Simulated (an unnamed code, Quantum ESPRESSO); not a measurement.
# Angle-resolved view of monolayer H-MoSe2, part 4 of 5

Aim: the bands that angle-resolved photoemission would see on monolayer H-MoSe2, and the vacuum level.

From the literature, measured:
- Band energy, valence band maximum at K above valence band at Gamma: 0.4 eV (constant-current scanning tunnelling spectroscopy; MBE-grown monolayer on graphite; 77 K; K-point edge taken as mid-point of the transition from TMD to graphite states; MoSe2 spectrum not shown in the passage). “Visualizing band offsets and edge states in bilayer–monolayer transition metal dichalcogenides lateral heterojunction”, 2016, pmc:4735610.
- Band energy, valence band maximum at K above valence band state at Gamma: 0.4 eV (constant-current scanning tunnelling spectroscopy; MBE-grown monolayer on graphite; 77 K; K-point edge taken as mid-point of the transition from TMD to graphite states in constant-current spectroscopy). “Visualizing Band Offsets and Edge States in Bilayer-Monolayer Transition Metal Dichalcogenides Lateral Heterojunction”, 2015, arxiv:1512.01707.
- Band energy, valence band maximum at K minus that at Gamma: 0.44 eV (micro-ARPES; exfoliated monolayer, graphene cap, graphite support; 110 K; Monolayer on graphite with graphene cap; analyzer energy resolution about 50 meV). “Determination of band offsets, hybridization, and exciton binding in 2D semiconductor heterostructures”, 2017, pmc:5298850.

The unnamed code and Quantum ESPRESSO 7.5; DFT, LDA, plane-wave PAW, default files, scalar-relativistic (the session's first sound run).

So far. Step 4 (Layer-resolved bands, DOS and potential): The largest force component on a free atom is 0.118 eV/Å. The relaxation held a dispersion term that this run leaves out, so the two needn't agree; the term doesn't enter the levels.

## 7. Projected DOS and spectra

Level of this step: DFT, LDA, plane waves, ultrasoft GBRV pseudopotentials, scalar-relativistic (Quantum ESPRESSO).

projwfc.x splits the states by atom and shell, which the spectra need, since each shell has its own cross section.

projwfc.in reads:

```
&projwfc
  prefix = 'pes'
  outdir = './tmp'
  filpdos = 'pes'
  ngauss = 0
  degauss = 0.00882
  DeltaE = 0.05
  Emin = -29.45
  Emax = 12.55
/
```

Run with:

```console
OMP_NUM_THREADS=1 mpirun -n 4 projwfc.x -in projwfc.in > projwfc.out
```

Output:

```text
[banner, memory and clock lines left out]
Program PROJWFC v.7.5 starts

          URL

     ./tmp/pes.save/

     IMPORTANT: XC functional enforced from input :
     Exchange-correlation= PZ
                           (   1   1   0   0   0   0   0)
     Any further DFT definition will be discarded
     Please, verify this is what you really want

     negative rho (up, down):  2.656E-03 0.000E+00

     Gaussian broadening (read from input): ngauss,degauss=   0    0.008820

     Calling projwave ....
     one sub-group per band group will be used

     linear algebra parallelized on   4 procs

  Problem Sizes
  natomwfc =           21
  nx       =           11
  nbnd     =           21
  nkstot   =           19
  npwx     =         1257
  nkb      =           54

     Atomic states used for projection
     (read from pseudopotential files):

     state #   1: atom   1 (Se ), wfc  1 (l=0 m= 1)
     state #   2: atom   1 (Se ), wfc  2 (l=1 m= 1)
     state #   3: atom   1 (Se ), wfc  2 (l=1 m= 2)
     state #   4: atom   1 (Se ), wfc  2 (l=1 m= 3)
     state #   5: atom   2 (Mo ), wfc  1 (l=0 m= 1)
     state #   6: atom   2 (Mo ), wfc  2 (l=1 m= 1)
     state #   7: atom   2 (Mo ), wfc  2 (l=1 m= 2)
     state #   8: atom   2 (Mo ), wfc  2 (l=1 m= 3)
     state #   9: atom   2 (Mo ), wfc  3 (l=2 m= 1)
     state #  10: atom   2 (Mo ), wfc  3 (l=2 m= 2)
     state #  11: atom   2 (Mo ), wfc  3 (l=2 m= 3)
     state #  12: atom   2 (Mo ), wfc  3 (l=2 m= 4)
     state #  13: atom   2 (Mo ), wfc  3 (l=2 m= 5)
     state #  14: atom   2 (Mo ), wfc  4 (l=0 m= 1)
     state #  15: atom   2 (Mo ), wfc  5 (l=1 m= 1)
     state #  16: atom   2 (Mo ), wfc  5 (l=1 m= 2)
     state #  17: atom   2 (Mo ), wfc  5 (l=1 m= 3)
     state #  18: atom   3 (Se ), wfc  1 (l=0 m= 1)
     state #  19: atom   3 (Se ), wfc  2 (l=1 m= 1)
     state #  20: atom   3 (Se ), wfc  2 (l=1 m= 2)
     state #  21: atom   3 (Se ), wfc  2 (l=1 m= 3)

 k =   0.0000000000  0.0000000000  0.0000000000
==== e(   1) =   -60.75166 eV ====
     psi = 0.966*[#   5]+0.010*[#   2]+0.010*[#  19]+0.010*[#  14]+0.001*[#   1]
          +0.001*[#  18]
    |psi|^2 = 1.000
==== e(   2) =   -34.97922 eV ====
     psi = 0.978*[#   6]+0.008*[#  15]+0.004*[#   2]+0.004*[#  19]+0.003*[#   1]
          +0.003*[#  18]
    |psi|^2 = 1.000
==== e(   3) =   -34.78758 eV ====
     psi = 0.490*[#   7]+0.490*[#   8]+0.009*[#  16]+0.009*[#  17]
    |psi|^2 = 1.000
==== e(   4) =   -34.78758 eV ====
     psi = 0.490*[#   7]+0.490*[#   8]+0.009*[#  16]+0.009*[#  17]
    |psi|^2 = 1.000
==== e(   5) =   -14.49567 eV ====
     psi = 0.375*[#  14]+0.301*[#   1]+0.301*[#  18]+0.013*[#   5]+0.004*[#   2]
          +0.004*[#  19]+0.002*[#   9]
    |psi|^2 = 0.999
==== e(   6) =   -13.37677 eV ====
     psi = 0.412*[#  15]+0.286*[#   1]+0.286*[#  18]+0.015*[#   6]
    |psi|^2 = 0.999
==== e(   7) =    -5.64683 eV ====
     psi = 0.290*[#   2]+0.290*[#  19]+0.264*[#   9]+0.055*[#  14]+0.035*[#   1]
          +0.035*[#  18]+0.019*[#   5]
    |psi|^2 = 0.987
==== e(   8) =    -2.39922 eV ====
     psi = 0.352*[#  12]+0.352*[#  13]+0.071*[#   3]+0.071*[#   4]+0.071*[#  20]
          +0.071*[#  21]+0.001*[#  16]+0.001*[#  17]
    |psi|^2 = 0.992
==== e(   9) =    -2.39922 eV ====
     psi = 0.352*[#  12]+0.352*[#  13]+0.071*[#   3]+0.071*[#   4]+0.071*[#  20]
          +0.071*[#  21]+0.001*[#  16]+0.001*[#  17]
    |psi|^2 = 0.992
==== e(  10) =    -1.90372 eV ====
     psi = 0.489*[#   2]+0.489*[#  19]+0.008*[#  15]+0.007*[#   6]
    |psi|^2 = 0.995
==== e(  11) =    -1.34881 eV ====
     psi = 0.323*[#  10]+0.323*[#  11]+0.086*[#   3]+0.086*[#   4]+0.086*[#  20]
          +0.086*[#  21]
    |psi|^2 = 0.991
==== e(  12) =    -1.34881 eV ====
     psi = 0.323*[#  10]+0.323*[#  11]+0.086*[#   3]+0.086*[#   4]+0.086*[#  20]
          +0.086*[#  21]
    |psi|^2 = 0.991
==== e(  13) =    -0.31259 eV ====
     psi = 0.678*[#   9]+0.143*[#   2]+0.143*[#  19]+0.006*[#   1]+0.006*[#  18]
          +0.002*[#   5]
    |psi|^2 = 0.977
==== e(  14) =     2.84628 eV ====
     psi = 0.167*[#  10]+0.167*[#  11]+0.160*[#   3]+0.160*[#   4]+0.160*[#  20]
          +0.160*[#  21]
    |psi|^2 = 0.975
==== e(  15) =     2.84628 eV ====
     psi = 0.167*[#  10]+0.167*[#  11]+0.160*[#   3]+0.160*[#   4]+0.160*[#  20]
          +0.160*[#  21]
    |psi|^2 = 0.975
==== e(  16) =     3.15810 eV ====
     psi = 0.172*[#   3]+0.172*[#   4]+0.172*[#  20]+0.172*[#  21]+0.141*[#  12]
          +0.141*[#  13]+0.011*[#  16]+0.011*[#  17]
    |psi|^2 = 0.992
[...]
psi = 0.172*[#   3]+0.172*[#   4]+0.172*[#  20]+0.172*[#  21]+0.141*[#  12]
          +0.141*[#  13]+0.011*[#  16]+0.011*[#  17]
[...]
psi = 0.123*[#  14]+0.037*[#   1]+0.037*[#  18]+0.018*[#   9]+0.011*[#   2]
          +0.011*[#  19]
[...]
psi = 0.072*[#  15]+0.024*[#   1]+0.024*[#  18]
[...]
psi = 0.238*[#  14]+0.066*[#   1]+0.066*[#  18]+0.021*[#   2]+0.021*[#  19]
          +0.011*[#   9]
[...]
psi = 0.136*[#  14]+0.034*[#   1]+0.034*[#  18]+0.010*[#   2]+0.010*[#  19]
          +0.002*[#   9]
[...]
k =   0.0000000000  0.0962250449  0.0000000000
[...]
+0.004*[#  14]
[...]
+0.003*[#  18]
[...]
psi = 0.490*[#   7]+0.490*[#   8]+0.009*[#  16]+0.009*[#  17]
[...]
+0.014*[#   5]+0.004*[#   2]+0.004*[#  19]+0.003*[#   9]+0.001*[#   3]
          +0.001*[#   4]+0.001*[#  20]+0.001*[#  21]
[...]
+0.003*[#  11]
[...]
+0.034*[#  18]+0.017*[#   5]+0.002*[#  12]+0.002*[#  13]+0.002*[#  16]
          +0.002*[#  17]
[...]
+0.077*[#  21]+0.018*[#  14]+0.006*[#   1]+0.006*[#  18]+0.002*[#  16]
          +0.002*[#  17]
[...]
+0.075*[#  21]+0.004*[#  16]+0.004*[#  17]
[...]
+0.029*[#   4]+0.029*[#  20]+0.029*[#  21]+0.014*[#  15]+0.003*[#   6]

[...]
+0.090*[#  21]
[...]
+0.074*[#   4]+0.074*[#  20]+0.074*[#  21]+0.004*[#   6]
[...]
+0.007*[#  13]+0.007*[#  18]+0.004*[#  16]+0.004*[#  17]+0.002*[#   3]
          +0.002*[#   4]+0.002*[#  20]+0.002*[#  21]+0.001*[#   5]
[...]
+0.129*[#  21]+0.022*[#   1]+0.022*[#  18]+0.017*[#  15]+0.003*[#   2]
[...]
+0.144*[#  21]+0.024*[#  14]+0.014*[#   1]+0.014*[#  18]+0.012*[#   2]
          +0.012*[#  19]+0.009*[#   9]+0.002*[#  16]+0.002*[#  17]
[...]
+0.006*[#  20]+0.006*[#  21]
[...]
+0.009*[#  21]+0.006*[#  12]+0.006*[#  13]+0.003*[#   9]
[...]
k =   0.0000000000  0.2886751346  0.0000000000
[...]
+0.002*[#   4]+0.002*[#  19]+0.002*[#  20]+0.002*[#  21]
[...]
+0.001*[#   1]+0.001*[#  18]
[...]
+0.001*[#   4]+0.001*[#  20]+0.001*[#  21]
[...]
+0.003*[#   2]+0.003*[#  19]
[...]
+0.002*[#  16]+0.002*[#  17]
[...]
+0.002*[#   7]+0.002*[#   8]
[...]
+0.111*[#  21]+0.022*[#  16]+0.022*[#  17]
[...]
+0.008*[#  10]+0.008*[#  11]
[...]
+0.010*[#  16]+0.010*[#  17]+0.010*[#  18]+0.009*[#  14]
[...]
+0.009*[#  18]+0.004*[#  14]+0.002*[#  16]+0.002*[#  17]
[...]
+0.124*[#  21]+0.008*[#  16]+0.008*[#  17]
[...]
+0.007*[#   4]+0.007*[#  20]+0.007*[#  21]+0.005*[#   5]
[...]
k =   0.0000000000  0.3849001794  0.0000000000
[...]
+0.002*[#  16]+0.002*[#  17]+0.002*[#   1]+0.002*[#  18]
[...]
+0.002*[#   1]+0.002*[#  18]+0.001*[#   2]+0.001*[#  19]
[...]
+0.002*[#   4]+0.002*[#  20]+0.002*[#  21]
[...]
+0.003*[#   9]+0.003*[#  19]
[...]
+0.011*[#  18]+0.004*[#   6]
[...]
+0.005*[#   7]+0.005*[#   8]
[...]
+0.149*[#  21]+0.030*[#  16]+0.030*[#  17]
[...]
+0.004*[#   1]+0.004*[#  18]+0.002*[#  16]+0.002*[#  17]
[...]
+0.084*[#  21]+0.005*[#  16]+0.005*[#  17]
[...]
k =   0.0000000000  0.4811252243  0.0000000000
[...]
+0.004*[#  16]+0.004*[#  17]+0.002*[#   1]+0.002*[#  18]
[...]
k =   0.0000000000 -0.5773502691  0.0000000000
[...]
k =   0.0833333333  0.1443375673  0.0000000000
[...]
psi = 0.490*[#   7]+0.490*[#   8]+0.008*[#  16]+0.008*[#  17]
[...]
k =   0.0833333333  0.2405626121  0.0000000000
[...]
k =   0.0833333333  0.3367876570  0.0000000000
[...]
k =   0.0833333333  0.4330127018  0.0000000000
[...]
k =   0.0833333333  0.5292377467  0.0000000000
[...]
k =   0.1666666667  0.2886751346  0.0000000000
[...]
k =   0.1666666667  0.3849001794  0.0000000000
[...]
k =   0.1666666667  0.4811252243  0.0000000000
[...]
k =   0.1666666667  0.5773502691  0.0000000000
[...]
+0.007*[#   2]+0.007*[#  19]+0.002*[#   1]+0.002*[#  18]
[...]
+0.014*[#  21]+0.011*[#  12]+0.011*[#  13]+0.004*[#   5]
[...]
k =   0.2500000000  0.4330127018  0.0000000000
[...]
+0.002*[#  17]+0.002*[#   1]+0.002*[#  18]+0.002*[#  14]
[...]
+0.001*[#   2]+0.001*[#  19]+0.001*[#   1]+0.001*[#  18]
[...]
+0.003*[#  16]+0.003*[#  17]
[...]
+0.007*[#  16]+0.007*[#  17]+0.002*[#   1]+0.002*[#  18]
[...]
k =   0.2500000000  0.5292377467  0.0000000000
[...]
+0.004*[#  21]+0.002*[#  16]+0.002*[#  17]
[...]
+0.002*[#  18]+0.001*[#  16]+0.001*[#  17]
[...]
+0.146*[#  21]+0.009*[#  15]+0.003*[#   1]+0.003*[#  18]
[...]
+0.001*[#   1]+0.001*[#  18]
[...]
+0.003*[#   1]+0.003*[#  18]
[...]
+0.016*[#  15]+0.002*[#   6]
[...]
+0.004*[#   2]+0.004*[#  19]
[...]
+0.002*[#  16]+0.002*[#  17]
[...]
+0.004*[#  20]+0.004*[#  21]+0.004*[#   1]+0.004*[#  18]
[...]
+0.024*[#   3]+0.024*[#   4]+0.024*[#  20]+0.024*[#  21]+0.007*[#   5]
          +0.006*[#   2]+0.006*[#  19]+0.004*[#   9]+0.001*[#   1]+0.001*[#  18]

[...]
+0.019*[#  20]+0.019*[#  21]+0.013*[#  12]+0.013*[#  13]+0.010*[#   5]
          +0.005*[#   2]+0.005*[#  19]+0.003*[#   1]+0.003*[#  18]+0.002*[#   9]

[...]
+0.014*[#   2]+0.014*[#  19]+0.005*[#  12]+0.005*[#  13]+0.004*[#   3]
          +0.004*[#   4]+0.004*[#  20]+0.004*[#  21]+0.002*[#   9]
[...]
k =   0.3333333333  0.5773502691  0.0000000000
[...]
+0.004*[#  21]
[...]
+0.003*[#  18]+0.001*[#  12]+0.001*[#  13]
[...]
+0.003*[#  21]+0.001*[#  12]+0.001*[#  13]
[...]
+0.004*[#  21]
[...]
+0.030*[#  13]+0.005*[#   7]+0.005*[#   8]+0.004*[#   2]+0.004*[#  19]

[...]
psi = 0.425*[#   1]+0.425*[#  18]+0.074*[#  10]+0.074*[#  11]
[...]
+0.142*[#  21]
[...]
+0.137*[#  14]+0.005*[#   5]
[...]
+0.102*[#  17]+0.053*[#  12]+0.053*[#  13]+0.006*[#   7]+0.006*[#   8]

[...]
+0.050*[#  18]+0.015*[#  16]+0.015*[#  17]+0.005*[#   7]+0.005*[#   8]

[...]
+0.009*[#   6]
[...]
+0.036*[#  18]
[...]
psi = 0.390*[#  12]+0.390*[#  13]+0.048*[#   3]+0.048*[#   4]+0.048*[#  20]
          +0.048*[#  21]+0.011*[#  16]+0.011*[#  17]
[...]
==== e(  14) =     1.34768 eV ====
     psi = 0.815*[#   9]+0.062*[#  14]+0.027*[#   3]+0.027*[#   4]+0.027*[#  20]
          +0.027*[#  21]
    |psi|^2 = 0.985
==== e(  15) =     2.59458 eV ====
     psi = 0.257*[#  10]+0.257*[#  11]+0.102*[#   3]+0.102*[#   4]+0.102*[#  20]
          +0.102*[#  21]
    |psi|^2 = 0.921
==== e(  16) =     3.12068 eV ====
     psi = 0.329*[#  12]+0.329*[#  13]+0.149*[#   2]+0.149*[#  19]+0.009*[#  16]
          +0.009*[#  17]+0.005*[#   1]+0.005*[#  18]
    |psi|^2 = 0.986
==== e(  17) =     4.45463 eV ====
     psi = 0.265*[#  10]+0.265*[#  11]+0.192*[#   2]+0.192*[#  19]+0.039*[#   1]
          +0.039*[#  18]
    |psi|^2 = 0.992
==== e(  18) =     6.51370 eV ====
     psi = 0.188*[#  16]+0.188*[#  17]+0.037*[#  12]+0.037*[#  13]+0.018*[#   3]
          +0.018*[#   4]+0.018*[#  20]+0.018*[#  21]
    |psi|^2 = 0.523
==== e(  19) =     6.77884 eV ====
     psi = 0.386*[#  14]+0.030*[#   3]+0.030*[#   4]+0.030*[#  20]+0.030*[#  21]
          +0.015*[#   5]+0.009*[#   9]
    |psi|^2 = 0.531
==== e(  20) =     8.83810 eV ====

    |psi|^2 = 0.002
==== e(  21) =     9.76947 eV ====
     psi = 0.211*[#  16]+0.211*[#  17]+0.029*[#   1]+0.029*[#  18]+0.018*[#   2]
          +0.018*[#  19]+0.009*[#  12]+0.009*[#  13]
    |psi|^2 = 0.535

Lowdin Charges:

     Atom #   1: total charge =   5.5843, s =  1.5854,
     Atom #   1: total charge =   5.5843, p =  3.9989, pz=  1.4710, px=  1.2640, py=  1.2640,
     Atom #   1: total charge =   5.5843, d =  0.0000, dz2=  0.0000, dxz=  0.0000, dyz=  0.0000, dx2-y2=  0.0000, dxy=  0.0000,
     Atom #   2: total charge =  14.7209, s =  2.3695,
     Atom #   2: total charge =  14.7209, p =  7.2408, pz=  2.4348, px=  2.4030, py=  2.4030,
     Atom #   2: total charge =  14.7209, d =  5.1107, dz2=  1.1047, dxz=  0.9739, dyz=  0.9739, dx2-y2=  1.0291, dxy=  1.0291,
     Atom #   3: total charge =   5.5843, s =  1.5854,
     Atom #   3: total charge =   5.5843, p =  3.9989, pz=  1.4710, px=  1.2640, py=  1.2640,
     Atom #   3: total charge =   5.5843, d =  0.0000, dz2=  0.0000, dxz=  0.0000, dyz=  0.0000, dx2-y2=  0.0000, dxy=  0.0000,
     Spilling Parameter:   0.0042
```

This step gave:

```yaml
gap_from_the_dos_mesh: 1.484 eV
share_of_occupied_states_in_no_projected_shell: 0.006 of the occupied states in the window
```

The DOS has structure finer than the step of the table below, so its rows give means over 2 eV, whole bins alone (the curve runs from -16.1 to 5.96 eV). Peaks (eV: height): total -3.7: 5.61, -3.0: 4.77, 2.0: 5.45, 2.4: 6.1; Se 4p -4.8: 2.6, -3.7: 3.23, -3.0: 2.84, -1.5: 2.66; Mo 4d -0.6: 2.03, 2.0: 3.72, 2.4: 3.83, 4.2: 1.82; Se 4s -12.3: 3.51, -3.7: 0.436; Mo 5p -12.9: 0.634, -12.5: 0.690, -3.7: 0.265, -3.0: 0.281.

Table of DOS by E, zero at the valence-band maximum; means over each step; values in states/eV/cell:

| E (eV) | total | Se 4p | Mo 4d | Se 4s | Mo 5p | Mo 5s |
| --- | --- | --- | --- | --- | --- | --- |
| -14 | 0.571 | 0.00948 | 0.0109 | 0.340 | 0.133 | 0.0768 |
| -12 | 1.43 | 0.0150 | 0.124 | 1.06 | 0.210 | 0.0205 |
| -10 | 0 | 0 | 0 | 0 | 0 | 0 |
| -8 | 0 | 0 | 0 | 0 | 0 | 0 |
| -6 | 0.678 | 0.418 | 0.160 | 0.0133 | 0.0325 | 0.0492 |
| -4 | 2.46 | 1.47 | 0.682 | 0.105 | 0.119 | 0.0645 |
| -2 | 2.61 | 1.54 | 0.891 | 0.0488 | 0.101 | 0.0120 |
| 0 | 1.26 | 0.501 | 0.684 | 0.0132 | 0.0376 | 0.00659 |
| 2 | 2.52 | 0.788 | 1.56 | 0.0502 | 0.0284 | 0.0228 |
| 4 | 1.52 | 0.684 | 0.674 | 0.0500 | 0.0136 | 0.00288 |

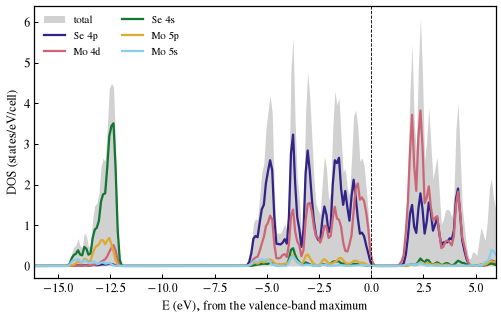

DOS against E.

This run's widths, added to any smearing of the DOS itself: Gaussian 0.45 eV, Lorentzian 0.2 eV plus 0.08 an eV of depth. The intensity by binding energy, zero at the valence-band maximum; values in % of the maximum within 13 eV:

| binding energy (eV) | 21.2 eV | 40.8 eV | 1486.7 eV | 2984.3 eV | 9251.7 eV |
| --- | --- | --- | --- | --- | --- |
| -1 | 3.49 | 3.32 | 3.56 | 3.05 | 1.28 |
| 0 | 35.2 | 40.6 | 32.3 | 24.1 | 7.54 |
| 1 | 89.6 | 75.1 | 87.7 | 74.8 | 28.0 |
| 2 | 85.5 | 72.1 | 84.4 | 72.3 | 27.8 |
| 3 | 87.6 | 73.2 | 87.2 | 75.3 | 29.6 |
| 4 | 65.5 | 49.5 | 70.9 | 65.9 | 31.1 |
| 5 | 65.8 | 49.0 | 67.2 | 60.4 | 25.2 |
| 6 | 15.0 | 10.7 | 16.3 | 15.3 | 7.18 |
| 7 | 3.72 | 2.97 | 4.90 | 4.98 | 2.99 |
| 8 | 1.83 | 1.70 | 3.45 | 3.93 | 2.97 |
| 9 | 1.12 | 1.37 | 3.71 | 4.67 | 4.08 |
| 10 | 0.768 | 1.56 | 5.61 | 7.56 | 7.17 |
| 11 | 0.562 | 2.95 | 12.8 | 17.9 | 17.6 |
| 12 | - | 10.4 | 48.7 | 68.7 | 68.5 |
| 13 | - | 11.2 | 59.9 | 85.4 | 85.5 |
| 14 | - | 4.11 | 24.7 | 35.4 | 35.6 |
| 15 | - | 1.56 | 8.75 | 12.5 | 12.5 |
| 16 | - | 0.786 | 3.89 | 5.48 | 5.42 |

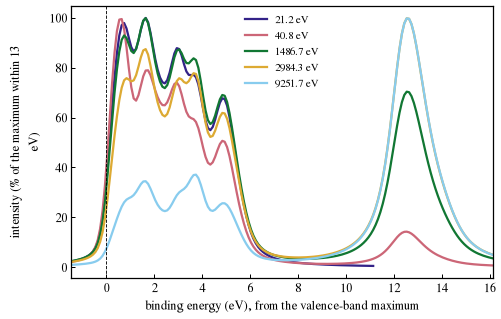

Intensity against binding energy.

Spectra as before, but with a recipe of its own (widths, and in some runs the light), which changes peak heights and what is resolved: Gaussian 0.45 eV, Lorentzian 0.2 eV plus 0.08 times the binding energy, linear light, analyser at 30°, emission 60° from the normal, Fermi edge at 300 K; some photon energies differ too.

[end of part 4 of 5]

[Logs are printed without paths, hosts, clocks, repeated set-up lines and the standing remarks that a program may print on its own settings, such as how far it seeks lower states.]

[Hosts, paths, dates, database ids (printed as entryN), source tags and the programs' standing remarks are cut or masked in the printed files.]

[Maps of the electrostatic potential energy from the unnamed code leave out the sawtooth potential of an applied field or a dipole correction, so their vacuum need not be flat; work functions include it.]
